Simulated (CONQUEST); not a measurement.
**Single-point calculation at one volume of an equation of state of HfO2**

HfO2 (Pca2₁, 12 atoms in the cell), computed with Kohn-Sham DFT of a periodic cell, PBE, PseudoDojo NC PBE, no spin polarisation (CONQUEST 1.3).

The structure derives from a Materials Project entry. It belongs to a series of runs on one base structure; here: volume scaled by 1.06.

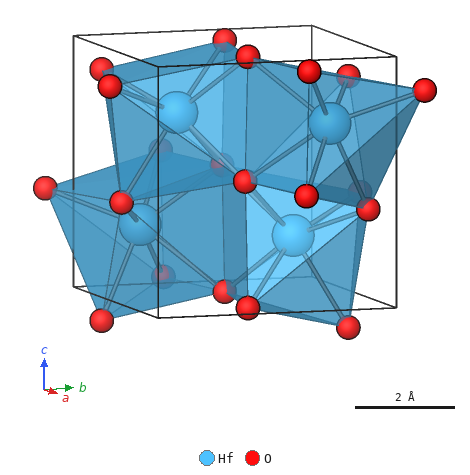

The input geometry (polyhedral view of the cell of the calculation, set on other vectors, seen slightly off an axis; polyhedra are completed across the faces of the cell).

Input file:
```
IO.Title HfO2
IO.Coordinates coords.dat
IO.FractionalAtomicCoords T
IO.Iprint 2
IO.Iprint_init 1
General.NumberOfSpecies 2
General.PseudopotentialType hamann
AtomMove.TypeOfRun static
AtomMove.FullStress T
Grid.PointsAlongX 60
Grid.PointsAlongY 60
Grid.PointsAlongZ 60
DM.SolutionMethod diagon
Diag.MPMesh T
Diag.GammaCentred T
Diag.MPMeshX 6
Diag.MPMeshY 5
Diag.MPMeshZ 5
Diag.kT 0.00183747
minE.SCTolerance 1e-6
SC.MaxIters 100
IO.AtomChargeOutput T
%block ChemicalSpeciesLabel
1 178.490 Hf
2 16.000 O
%endblock
```

Run on 1 thread of Intel Xeon (Sapphire Rapids), 16 GiB of memory available, shared host.

Launch command:
```bash
Conquest
```

The program's output:
```
Simulation cell dimensions:     9.6431 a0 x     9.6969 a0 x    10.0568 a0

      Atomic coordinates (a0)
         Atom         X         Y         Z  Species
            1    7.0638    7.1897    9.7249        1
            2    7.0638    2.3412    5.3603        1
            3    2.5793    7.1897    4.6965        1
            4    2.5793    2.3412    0.3319        1
            5    8.9550    8.5262    6.3572        2
            6    8.9550    3.6777    8.7280        2
            7    5.2062    4.7737    2.3528        2
            8    5.2062    9.6222    2.6756        2
            9    4.4370    9.6222    7.7040        2
           10    4.4370    4.7737    7.3812        2
           11    0.6881    8.5262    1.3288        2
           12    0.6881    3.6777    3.6996        2

         Monkhorst-Pack mesh:   6 x   5 x   5 gamma-centred
        This calculation includes non-local pseudopotentials,
         with a maximum core radius of      8.28664387

    Job title: HfO2
    Job to be run: static calculation

    Ground state search:
      Support functions represented with PAO basis
      1:1 PAO to SF mapping
      Non-spin-polarised electrons
      Solving for the K matrix using diagonalisation
      Using Fermi-Dirac smearing

    Integration grid size:     60 x   60 x   60

    Integration grid spacing:  0.161 a0 x 0.162 a0 x 0.168 a0

    Number of species:  2
    --------------------------------------------------------
    |   #  mass (au)  Charge (e)  SF Rad (a0)  NSF  Label  |
    --------------------------------------------------------
    |   1    178.490      12.000        8.548   10  Hf     |
    |   2     16.000       6.000        5.196    4  O      |
    --------------------------------------------------------
          SCF tolerance:                 0.00000100
          SCF iterations:               100

    The functional used will be GGA PBE96

           radial cut-off to be used is taken to be max PAO cut-off radius for this species:    8.286644

           greatest ang. mom. for making density from PAOs:  2

           radial cut-off to be used is taken to be max PAO cut-off radius for this species:    4.914330

           greatest ang. mom. for making density from PAOs:  1
    Minimum blocs/proc is     3375. Maximum blocs/proc is     3375
    set_atom_dens: In set_atomic_density, electrons :      96.000000000000
 matrix_size & matrix_size_padH =           72          72

    Screened ion int: energy:    -254.089910224779 Ha

    new_SC_potl: Starting.  Tolerance:  0.10000E-05

    PulayMixSC: Starting Pulay mixing, A_up =  0.500 A_dn =  0.500
    PulayMixSC: Spin non-polarised calculation.
          Harris-Foulkes Energy            :      -359.123482750184394 Ha
          (TS=0 as O(N) or entropic contribution is negligible)
          DFT Total Energy                 :      -357.284673576982186 Ha
          Total number of electrons        :        96.000000000000966
    PulayMixSC: Pulay iteration     1 residual:              0.68049E-02
          Harris-Foulkes Energy            :      -358.440120257493845 Ha
          (TS=0 as O(N) or entropic contribution is negligible)
          DFT Total Energy                 :      -358.157400329768336 Ha
          Total number of electrons        :        96.000015345906846
    PulayMixSC: Pulay iteration     2 residual:              0.28263E-02
          Harris-Foulkes Energy            :      -358.366022819875525 Ha
          (TS=0 as O(N) or entropic contribution is negligible)
          DFT Total Energy                 :      -358.350009173583885 Ha
          Total number of electrons        :        96.000025326419902
    PulayMixSC: Pulay iteration     3 residual:              0.63928E-03
          Harris-Foulkes Energy            :      -358.362426128005268 Ha
          (TS=0 as O(N) or entropic contribution is negligible)
          DFT Total Energy                 :      -358.357629983447168 Ha
          Total number of electrons        :        96.000032655173811
    PulayMixSC: Pulay iteration     4 residual:              0.37654E-03
          Harris-Foulkes Energy            :      -358.363071490817049 Ha
          (TS=0 as O(N) or entropic contribution is negligible)
          DFT Total Energy                 :      -358.357798730631430 Ha
          Total number of electrons        :        96.000040567797981
    PulayMixSC: Pulay iteration     5 residual:              0.36253E-03
          Harris-Foulkes Energy            :      -358.361434708293018 Ha
          (TS=0 as O(N) or entropic contribution is negligible)
          DFT Total Energy                 :      -358.361427134750784 Ha
          Total number of electrons        :        96.000040466757895
    PulayMixSC: Pulay iteration     6 residual:              0.14089E-04
          Harris-Foulkes Energy            :      -358.361432628882199 Ha
          (TS=0 as O(N) or entropic contribution is negligible)
          DFT Total Energy                 :      -358.361431520974293 Ha
          Total number of electrons        :        96.000040476717501
    PulayMixSC: Pulay iteration     7 residual:              0.51709E-05
          Harris-Foulkes Energy            :      -358.361432291239794 Ha
          (TS=0 as O(N) or entropic contribution is negligible)
          DFT Total Energy                 :      -358.361432290711832 Ha
          Total number of electrons        :        96.000040505198541
    PulayMixSC: Pulay iteration     8 residual:              0.17334E-06
    PulayMixSC: Reached SCF tolerance of  0.17334E-06 after      8 iterations
      | Number of electrons      =        96.000041
      |* band energy as 2Tr[K.H] =       -83.875907408765841 Ha
      |  screened ion-ion energy =      -254.089910224778606 Ha
      |  Ha correction           =        -4.002156001070307 Ha
      |  XC correction           =       -16.393447106858833 Ha
      |* Harris-Foulkes energy   =      -358.361432291239794 Ha
      |* DFT total energy        =      -358.361432290711832 Ha
      |  estimated accuracy      =        -0.000000000527962 Ha

    force: Forces on atoms (Ha/a0)
    force:  Atom   X              Y              Z
    force:     1   0.0027447224   0.0037149939   0.0027496936
    force:     2   0.0027447224   0.0037149939  -0.0027496936
    force:     3  -0.0027447224   0.0037149939   0.0027496936
    force:     4  -0.0027447224   0.0037149939  -0.0027496936
    force:     5   0.0046997420  -0.0009057520  -0.0012468245
    force:     6   0.0046997420  -0.0009057520   0.0012468245
    force:     7  -0.0002364939  -0.0024227800  -0.0036590675
    force:     8  -0.0002364939  -0.0024227800   0.0036590675
    force:     9   0.0002364939  -0.0024227800   0.0036590675
    force:    10   0.0002364939  -0.0024227800  -0.0036590675
    force:    11  -0.0046997420  -0.0009057520  -0.0012468245
    force:    12  -0.0046997420  -0.0009057520   0.0012468245

    force: Maximum force :        0.00469974(Ha/a0) on atom        11 in x direction
    force: Force Residual:        0.00492181 Ha/a0
    force: Total stress:          8.34037516    -0.00000000     0.00000000 GPa
                            -0.00000000     6.96958597    -0.00000000
                             0.00000000    -0.00000000     7.05973484
    force: Average pressure:     -7.45656532 GPa

    force: Finished force
    get_E_and_F: Change in energy during last step of electronic optimisation:  0.33764E-06

    BIBLIOGRAPHY: Please consider citing the following references in the conquest.bib file

    CONQUEST:         Bowler2002pt, Miyazaki2004, Nakata2020
    Basis:            Bowler2019
    DM:               Bowler:2006xr
    Pseudopotentials: Hamann2013, Bowler2019
    XC functional:    Perdew1996
```

File coords.dat:
```
    9.6431235631     0.0000000000     0.0000000000
    0.0000000000     9.6969221321     0.0000000000
    0.0000000000     0.0000000000    10.0568045229
12
  0.7325208200   0.7414403500   0.9669940000 1 T T T
  0.7325208200   0.2414403500   0.5330060000 1 T T T
  0.2674791800   0.7414403500   0.4669940000 1 T T T
  0.2674791800   0.2414403500   0.0330060000 1 T T T
  0.9286454000   0.8792672600   0.6321274500 2 T T T
  0.9286454000   0.3792672600   0.8678725500 2 T T T
  0.5398830500   0.4922923900   0.2339485200 2 T T T
  0.5398830500   0.9922923900   0.2660514800 2 T T T
  0.4601169500   0.9922923900   0.7660514800 2 T T T
  0.4601169500   0.4922923900   0.7339485200 2 T T T
  0.0713546000   0.8792672600   0.1321274500 2 T T T
  0.0713546000   0.3792672600   0.3678725500 2 T T T
```

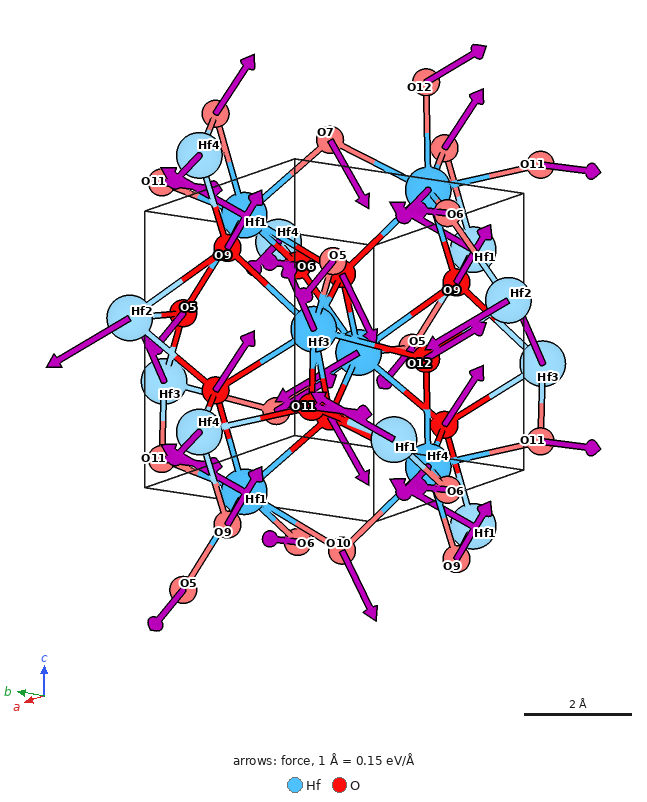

Forces on the atoms as pink arrows (ball-and-stick view of the cell of the calculation, seen at an oblique angle; neighbours outside the cell are drawn fainter; atoms are numbered from 1 in the order of the input). The largest act on all 4 Hf atoms (0.28 eV/Å); O5, O6, O11, O12 (0.25 eV/Å); O7, O8, O9, O10 (0.23 eV/Å). The geometry is not a stationary point of this energy.

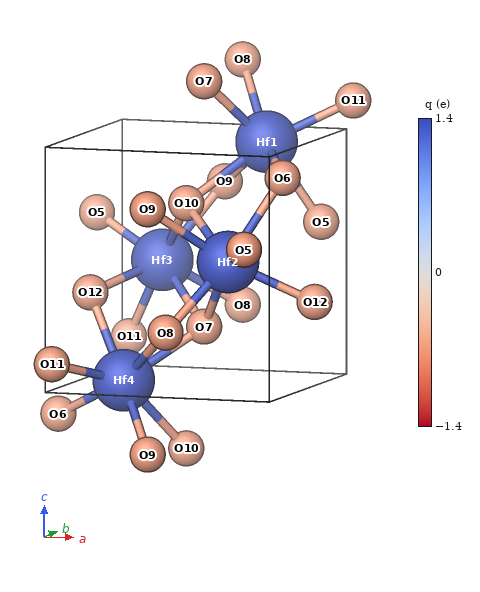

Mulliken charges, as the colour of each atom (ball-and-stick view of the cell of the calculation, seen slightly off an axis; bonded neighbours outside the cell are drawn too; atoms are numbered from 1 in the order of the input). By element: Hf +1.34 and O −0.68 to −0.66 e.

Key numbers:

- outcome: converged
- space group (tolerance 0.01 Å): Pca2₁ (29)
- electrons treated: 96
- free energy: −9751.5113 eV
- Fermi energy: −5.046 eV
- gap on the k-point mesh: 3.34 eV
- pressure: −7.46 GPa
- largest force (length of the vector): 0.276 eV/Å
- wall time: 89 s
- peak memory: 1.1 GiB

Notes:

Points of doubt noted for this run: small atomic basis. Spin–orbit coupling is left out, which matters for Hf. The cell is under a tension of 7.5 GPa at this level, so it is not at its equilibrium volume.
